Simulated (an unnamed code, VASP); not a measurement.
# AgI: VASP beside the unnamed code

Wanted: the spread between two codes on one cell, functional and k mesh. The cell comes out of the VASP series on this material, whose earlier steps may have relaxed, scaled or displaced it; both programs get it as it stands.

Program: the unnamed code. Level of theory: plane waves, with VASP 6.6.1 beside it; relaxation of cell and atoms at LDA. Results are calculated unless marked as measured.

## 1. The structure

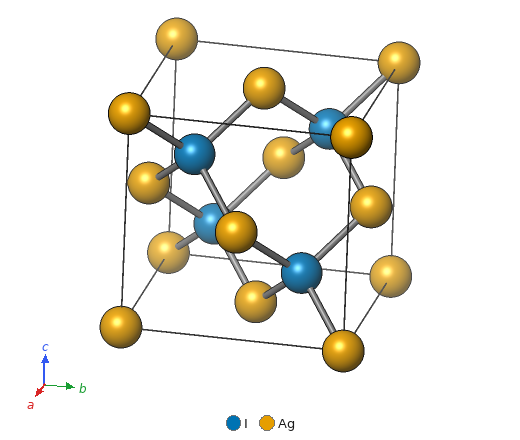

The cell as given, slightly off an axis (iodine blue, silver orange). This picture shows the conventional cell, with its axes. Bonds to atoms that aren't drawn are left out. Some periodic images of atoms are drawn too.

Structure file:

```xyz
2
Lattice="0.0000 3.1758 3.1758 3.1758 0.0000 3.1758 3.1758 3.1758 0.0000" Properties=species:S:1:pos:R:3 pbc="T T T"
I     4.7636    4.7636    4.7636
Ag    0.0000    0.0000    0.0000
```

## 2. VASP: relaxation of cell and atoms, LDA

The relaxed volume is the usual yardstick between codes: its relative difference is about their pressure difference at one cell divided by the bulk modulus.

Lines of VASP's logs that name or quote its potential files are left out.

Contents of INCAR:

```
SYSTEM = AgI
PREC = Accurate
ENCUT = 450
EDIFF = 1E-06
NELM = 100
ISMEAR = 0
SIGMA = 0.03
LREAL = .FALSE.
ALGO = Normal
GGA = CA
NBANDS = 15
LORBIT = 11
LWAVE = .FALSE.
LCHARG = .FALSE.
KPAR = 4
IBRION = 2
NSW = 50
ISIF = 3
EDIFFG = -0.01
```

Contents of POSCAR:

```
AgI
1.0
    0.0000000000      3.1757649044      3.1757649044
    3.1757649044      0.0000000000      3.1757649044
    3.1757649044      3.1757649044      0.0000000000
I Ag
1 1
Direct
    0.7500000000      0.7500000000      0.7500000000
    0.0000000000      0.0000000000      0.0000000000
```

Contents of KPOINTS:

```
Automatic mesh
0
Gamma
6 6 6
0 0 0
```

PAW data sets: I and Ag (LDA family, release 64).

Started as:

```console
$ mpirun -np 4 vasp_std
```

Numbers of over 12 decimals in the logs are rounded to 6 here.

The log of the run:

```text
[banner, memory and clock lines left out]
running    4 mpi-ranks, on    1 nodes
 distrk:  each k-point on    1 cores,    4 groups
 distr:  one band on    1 cores,    1 groups

 POSCAR found type information on POSCAR I Ag
 POSCAR found :  2 types and       2 ions
 LDA part: xc-table for (Slater(with rela. corr.)+CA(PZ))
 , standard interpolation
 POSCAR, INCAR and KPOINTS ok, starting setup
 FFT: planning ... GRIDC
 FFT: planning ... GRID_SOFT
 FFT: planning ... GRID
 WAVECAR not read
 entering main loop
       N       E                     dE             d eps       ncg     rms          rms(c)
DAV:   1     0.862563600031E+02    0.86256E+02   -0.71920E+03   480   0.899E+02
DAV:   2    -0.303670855872E+01   -0.89293E+02   -0.83605E+02   550   0.196E+02
DAV:   3    -0.619817276254E+01   -0.31615E+01   -0.31541E+01   627   0.385E+01
DAV:   4    -0.624477608259E+01   -0.46603E-01   -0.46600E-01   670   0.454E+00
DAV:   5    -0.624496546358E+01   -0.18938E-03   -0.18938E-03   655   0.248E-01    0.629E+00
DAV:   6    -0.613052657452E+01    0.11444E+00   -0.35815E-01   529   0.840E+00    0.460E+00
DAV:   7    -0.612411616446E+01    0.64104E-02   -0.35428E-02   557   0.129E+00    0.197E+00
DAV:   8    -0.612171344316E+01    0.24027E-02   -0.15652E-03   578   0.319E-01    0.179E-01
DAV:   9    -0.612167098620E+01    0.42457E-04   -0.19904E-04   615   0.185E-01    0.415E-02
DAV:  10    -0.612167658152E+01   -0.55953E-05   -0.10330E-05   585   0.286E-02    0.192E-02
DAV:  11    -0.612167904602E+01   -0.24645E-05   -0.18274E-06   511   0.977E-03    0.257E-03
DAV:  12    -0.612167898105E+01    0.64967E-07   -0.30957E-07   345   0.640E-03
   1 F= -.61216790E+01 E0= -.61216790E+01  d E =-.612168E+01
 curvature:   0.00 expect dE= 0.000E+00 dE for cont linesearch  0.000E+00
 trial: gam= 0.00000 g(F)=  0.618E-48 g(S)=  0.109E-04 ort = 0.000E+00 (trialstep = 0.100E+01)
 search vector abs. value=  0.109E-04
 reached required accuracy - stopping structural energy minimisation
```

From OUTCAR (step 2):

```text
ion  position               nearest neighbor table
   1  0.750  0.750  0.750-   2 2.75   2 2.75   2 2.75   2 2.75
   2  0.000  0.000  0.000-   1 2.75   1 2.75   1 2.75   1 2.75

  LATTYP: Found a face centered cubic cell.
 ALAT       =     6.3515298088

 Subroutine GETGRP returns: Found 24 space group operations
 (whereof 24 operations were pure point group operations)

The static configuration has the point symmetry T_d .

 Found     16 irreducible k-points:

   k-points           NKPTS =     16   k-points in BZ     NKDIM =     16   number of bands    NBANDS=     15

   dimension x,y,z NGX =    32 NGY =   32 NGZ =   32
   dimension x,y,z NGXF=    64 NGYF=   64 NGZF=   64

   ENCUT  =  450.0 eV  33.07 Ry    5.75 a.u.   7.77  7.77  7.77*2*pi/ulx,y,z

   NELECT =      18.0000    total number of electrons

 k-points in reciprocal lattice and weights: Automatic mesh
   0.00000000  0.00000000  0.00000000       0.005
   0.16666667  0.00000000  0.00000000       0.037
   0.33333333  0.00000000  0.00000000       0.037
   0.50000000  0.00000000  0.00000000       0.019
   0.16666667  0.16666667  0.00000000       0.028
   0.33333333  0.16666667  0.00000000       0.111
   0.50000000  0.16666667  0.00000000       0.111
  -0.33333333  0.16666667  0.00000000       0.111
  -0.16666667  0.16666667  0.00000000       0.056
[...]
-0.33333333  0.33333333  0.16666667       0.111
  -0.33333333  0.50000000  0.16666667       0.056

 average (electrostatic) potential at core
       1 -92.9210       2 -74.6186

 E-fermi :   3.8928

 k-point     1 :       0.0000    0.0000    0.0000
  band No.  band energies     occupation
    ...
      5       0.2585      2.00000
      6       0.2585      2.00000
      7       3.6952      2.00000
      8       3.6952      2.00000
      9       3.6952      2.00000
     10       4.7868      0.00000
     11       9.2083      0.00000
     12       9.2083      0.00000
     13       9.2083      0.00000
     14      12.3972      0.00000
    ...

 k-point     2 :       0.1667    0.0000    0.0000
  band No.  band energies     occupation
    ...
      5       0.2516      2.00000
      6       0.2516      2.00000
      7       2.5128      2.00000
      8       3.4773      2.00000
      9       3.4773      2.00000
     10       5.7556      0.00000
     11       8.9630      0.00000
     12       9.5134      0.00000
     13       9.5134      0.00000
     14      12.9111      0.00000
    ...

 k-point     3 :       0.3333    0.0000    0.0000
  band No.  band energies     occupation
    ...
      5       0.2657      2.00000
      6       0.2657      2.00000
      7       1.1001      2.00000
      8       3.0653      2.00000
      9       3.0653      2.00000
     10       6.2338      0.00000
     11       9.7692      0.00000
     12       9.7692      0.00000
     13       9.8526      0.00000
     14      12.5464      0.00000
    ...

  Total       -0.0122914     -0.0122914     -0.0122914     -0.0000000     -0.0000000      0.0000000
  in kB       -0.3074229     -0.3074229     -0.3074229     -0.0000000     -0.0000000      0.0000000
  external PRESSURE =      -0.3074229 kB  Pullay stress =       0.0000000 kB

  energy-cutoff  :      450.00
  volume of cell :       64.06
      direct lattice vectors                 reciprocal lattice vectors
     0.000000000  3.175764904  3.175764904    -0.157442385  0.157442385  0.157442385
     3.175764904  0.000000000  3.175764904     0.157442385 -0.157442385  0.157442385
     3.175764904  3.175764904  0.000000000     0.157442385  0.157442385 -0.157442385

 POSITION                                       TOTAL-FORCE (eV/Angst)
 -----------------------------------------------------------------------------------
      4.76365      4.76365      4.76365        -0.000000     -0.000000      0.000000
      0.00000      0.00000      0.00000         0.000000      0.000000     -0.000000
 -----------------------------------------------------------------------------------
    total drift:                               -0.000000     -0.000000     -0.000000

  FREE ENERGIE OF THE ION-ELECTRON SYSTEM (eV)
  ---------------------------------------------------
  free  energy   TOTEN  =        -6.1216789811 eV

  energy  without entropy=       -6.1216789811  energy(sigma->0) =       -6.12167898

 reached required accuracy - stopping structural energy minimisation

 total charge
# of ion       s       p       d       tot
------------------------------------------
    1        1.502   2.756   0.044   4.302
    2        0.339   0.269   9.276   9.884
--------------------------------------------------
tot          1.840   3.026   9.319  14.185

[... 3 further parts left out ...]
```

## 3. The unnamed code: relaxation of cell and atoms, LDA

The unnamed code runs on its default PAW (the set named soft_2) files.

The same cell, functional (in two slightly different forms), mesh and smearing now go to the unnamed code, which takes its cutoff from its data sets.

Contents of input.yaml:

```yaml
crystal:
  lattice:
    - [0.0, 3.1757649044, 3.1757649044]
    - [3.1757649044, 0.0, 3.1757649044]
    - [3.1757649044, 3.1757649044, 0.0]
  atoms:
    - { symbol: I, position: [0.75, 0.75, 0.75] }
    - { symbol: Ag, position: [0.0, 0.0, 0.0] }
hamiltonian:
  xc: lda
  pseudopotentials: { kind: paw }
kpoints:
  mp_grid: { grid: [6, 6, 6] }
scf:
  occupations: { method: gaussian, width: 0.03 }
relax:
  f_tol: 0.01
  max_steps: 60
  cell: { stress_tol: 0.05 }
output:
  forces: true
  stress: true
```

Started as:

```console
$ dft run input.yaml --threads 4 --pin off --max-ram 9216MiB --backend cpu --events-out ev --progress --plain --runs-dir out
```

The log of the run:

```text
Engine: dft, x86_64-unknown-linux-gnu
Pseudopotentials: kind: paw
Pseudopotential: I, paw, valence charge 17, recommended cutoff 420 eV (normal), I.paw
Pseudopotential: Ag, paw, valence charge 19, recommended cutoff 420 eV (normal), Ag.paw
Functional definition: SPW92
  exchange = slater_x
  correlation = pw_c
Crystal: 2 atoms, lattice volume = 64.058 Å³
Basis set: ecut = 420 eV, 1243 PW (Γ)
Bands: 22, of which v1, the nominal top of the filled ones, is band 18 counted from 1 (17 counted from 0)
Symmetry: 24 space group operations
Space group: F-43m (ITA 216), of the structure as read, at distance tolerance 4.0e-5 Å
k-points: 16 of 216 (time reversal used)
Non-local potential: I, projectors of the file, l = 0: 2, l = 1: 2, l = 2: 2, l = 3: 2
Non-local potential: Ag, projectors of the file, l = 0: 3, l = 1: 2, l = 2: 2, l = 3: 1
PAW form: soft (Blöchl's): semilocal exchange-correlation on the pseudo side does not see the compensation charge
PAW frozen core: I, regenerated for the run's functional, and the local potential with it (the file was generated under x = pbe(κ = 0.804, μ = 0.219515), c = pbe(β = 0.066725))
PAW frozen core: Ag, regenerated for the run's functional, and the local potential with it (the file was generated under x = pbe(κ = 0.804, μ = 0.219515), c = pbe(β = 0.066725))
PAW one-centre angular grid: I, 590 points (default); XC on 64 Gauss nodes
PAW one-centre angular grid: Ag, 590 points (default); XC on 64 Gauss nodes
Initial density: superposition of atomic densities (neutral atoms: chi_scale 0, normalization atom), corrected by the library's trained network
Initial wavefunctions: pseudopotential atomic-orbital guess
Functional: x = slater, c = lda
SCF iter   1: F=—  HF=-14814.314997 eV  |F-HF|=—  |Δ(HF+E_count)|=         —  Δρ=7.35e-3  dr2=2.64e-2  ethr=1.77e-3  ⟨swp⟩=6.7  Hψ=1748  notcnv=0
preconditioner: auto → none  [insulator: Δε(μ)=0.982 eV  Ē_g=9.750 eV  σ=0.030 eV  W_gap=1.00  n_scr=14 (ndim 8)  ℏωp=19.7 eV  f_vac=0.195  D(μ)=0.00/eV (n_scr^D=0)  ε∞_Penn≈5.1]
SCF iter   2: F=—  HF=-14814.308583 eV  |F-HF|=—  |Δ(HF+E_count)|=   6.41e-3  Δρ=3.63e-3  dr2=5.61e-3  ethr=7.33e-5  ⟨swp⟩=2.8  Hψ=831  notcnv=0
SCF iter   3: F=—  HF=-14814.307211 eV  |F-HF|=—  |Δ(HF+E_count)|=   1.37e-3  Δρ=1.63e-3  dr2=7.46e-4  ethr=1.56e-5  ⟨swp⟩=2.0  Hψ=652  notcnv=0
SCF iter   4: F=—  HF=-14814.307108 eV  |F-HF|=—  |Δ(HF+E_count)|=   1.04e-4  Δρ=5.08e-4  dr2=7.03e-5  ethr=2.07e-6  ⟨swp⟩=2.1  Hψ=410  notcnv=0
SCF iter   5: F=—  HF=-14814.307120 eV  |F-HF|=—  |Δ(HF+E_count)|=   1.24e-5  Δρ=5.31e-5  dr2=1.31e-6  ethr=1.95e-7  ⟨swp⟩=1.9  Hψ=514  notcnv=0
SCF iter   6: F=—  HF=-14814.307120 eV  |F-HF|=—  |Δ(HF+E_count)|=   1.15e-7  Δρ=1.41e-5  dr2=1.10e-7  ethr=3.65e-9  ⟨swp⟩=2.0  Hψ=479  notcnv=0
SCF iter   7: F=-14814.307120 eV  HF=-14814.307120 eV  |F-HF|=9.91e-9  |Δ(HF+E_count)|=   2.60e-8  Δρ=4.35e-6  dr2=1.20e-8  ethr=2.78e-10  ⟨swp⟩=4.3  Hψ=1142  notcnv=0
SCF 1 converged in 7 iterations: F = -14814.307120 eV  dr2 = 1.20e-8
  greatest PAW one-centre occupation: 1.002 electrons in one spin orbital (limit 2), on the Ag atom at site 1 (counted from 0), in its partial waves of l = 0
relax step   1: F+E_penalty+E_count = -14814.30711976 eV  Δ(F+E_penalty+E_count) = +0.000e0 eV  max|allowed force component| = 5.089e-17 eV/Å  Δτ_max = 0.0000 Å  P = -0.052 GPa  Ω = 64.058 Å³  (7 SCF iters, dr2 threshold 1.00e-7 eV, accepted)
[...]
relax step   2: F+E_penalty+E_count = -14814.30714988 eV  Δ(F+E_penalty+E_count) = -3.012e-5 eV  max|allowed force component| = 1.041e-17 eV/Å  Δτ_max = 0.0000 Å  P = +0.023 GPa  Ω = 63.943 Å³  energy of the carried Pulay correction = +1.961e-5 eV  (5 SCF iters, dr2 threshold 6.72e-9 eV, accepted)
[...]
relax step   3: F+E_penalty+E_count = -14814.30712661 eV  Δ(F+E_penalty+E_count) = +2.327e-5 eV  max|allowed force component| = 3.578e-18 eV/Å  Δτ_max = 0.0000 Å  P = +0.023 GPa  Ω = 63.943 Å³  stress off target by 2.29e-2 GPa  SCF on the basis re-selected at this cell (its energy is not comparable with the rows above)  (4 SCF iters)
basis re-selected at this cell: Δ(F+E_penalty+E_count) = +2.327e-5 eV, ΔP = +0.000 GPa vs the last step (what re-selecting the basis moved, of the pressure what is left beyond the Pulay correction that the steps carried, after the strain that the cell walked since its last selection, with what the two solves' SCF thresholds leave and, on support functions, any second-order correction that the steps lacked; it is no m [...]
SCF converged after 4 iterations
Free energy (F): -14814.307127 eV
Harris-Foulkes:  -14814.307127 eV  (|F-HF|=5.46e-12)
Internal energy: -14814.307127 eV  (E = F + TS)
E sigma→0 (E₀):  -14814.307127 eV
Fermi energy:    8.070188 eV
--- Per-component energies (eV) ---
  E_band       = -763.320352
  E_kinetic    = 718.911700
  E_local      = -5368.017775  (includes V_loc(G=0)·N_el)
  E_nonlocal   = 3.285522
  E_hartree    = 2540.755374
  E_xc         = -310.120023
  E_vxc        = -362.185339  (∫ρ·V_xc dr)
  E_paw        = -8432.820189  (= ΣΔE_a)
  E_vpaw       = -836.825539  (= ΣTr[D̂ρ^β])
  E_aug_tail   = 0.000338  (compensation charges beyond the density's cutoff)
  E_ewald      = -3967.808096
  E_core_change = 1.506023  (= ΣΔE_core)
  E_smearing   = -0.000000  (= −TS)
  E_closure    = -0.000000  (closes the sum)
  Σ components = -14814.307127   (vs F -14814.307127, Δ=0.00e0)
--- Forces (eV/Å), atoms counted from 1 ---
  atom   1  I      0.00000000    -0.00000000    -0.00000000
  atom   2  Ag    -0.00000000    -0.00000000    -0.00000000
  max |Σ_I F_I| component: 1.99e-17 eV/Å
--- Stress (GPa, compression-positive) ---
        0.022895      -0.000000      -0.000000
       -0.000000       0.022895       0.000000
       -0.000000       0.000000       0.022895
  P = ⅓ Tr σ = 0.0229 GPa (0.229 kbar)
--- Relaxed structure (2 steps of the walk, 2 accepted, 1 SCFs on fresh bases) ---
  F+E_penalty+E_count = -14814.30712661 eV   max|allowed force component| = 3.578e-18 eV/Å   (the final SCF, on the basis selected at the relaxed cell)
  cell:  # Å, volume = 63.9428 Å³
    - [0, 3.173855, 3.173855]
    - [3.173855, 0, 3.173855]
    - [3.173855, 3.173855, 0]
  atoms:
    - { symbol: I, position: [0.750000, 0.750000, 0.750000] }
    - { symbol: Ag, position: [0, 0, 0] }
```

The job ended after 1.9 s (4 threads of Intel Xeon Platinum 8488C (Sapphire Rapids), shared host; peak memory 0.42 GiB; 6.3 s of CPU time).

## 4. Differences

Known differences besides the PAW data sets themselves: the two LDA forms differ slightly; both relaxations stop at a tolerance, which leaves soft axes loose, and VASP keeps its plane-wave basis; the data sets hold 36 valence electrons in the unnamed code (default PAW (the set named soft_2) files) and 18 in VASP; the cutoff is 420 eV in the unnamed code and 450 eV in VASP; the unnamed code makes its cores anew for this functional, VASP keeps those of its LDA data sets; the unnamed code adds a Pulay correction to the stress that steers its cell, VASP none. Total energies have different zeros and are not compared.

The two programs side by side:

| quantity | unnamed code | VASP | difference |
| --- | --- | --- | --- |
| volume (Å³) | 63.94 | 64.06 | -0.18 % |
| edge a after relaxation, in the typed setting (Å) | 4.489 | 4.491 | -0.06 % |

The walks stopped with 0.02 GPa left in the unnamed code and -0.03 GPa in VASP; each walk ends within a tolerance, so the volume difference is uncertain by about these residues over the bulk modulus, most in soft cells.

## 5. Results

```json
{
  "difference in volume (relaxation of cell and atoms, LDA)": "-0.18 %"
}
```

What this shows: The difference in volume is -0.18 % (relaxation of cell and atoms, LDA), within the 1.2 % picked in this series as the mark of a large difference, as far as the stopping tolerances let one tell. Differences of this kind measure data sets and numerical settings, not the functional's error against experiment.

[Lines on the potential files, build, host, timing and source positions are cut from VASP's logs without a mark.]

[Logs are printed without paths, hosts, clocks, repeated set-up lines and the standing remarks that a program may print on its own settings, such as how far it seeks lower states.]

[Hosts, paths, dates, database ids (printed as entryN), source tags and the programs' standing remarks are cut or masked in the printed files.]
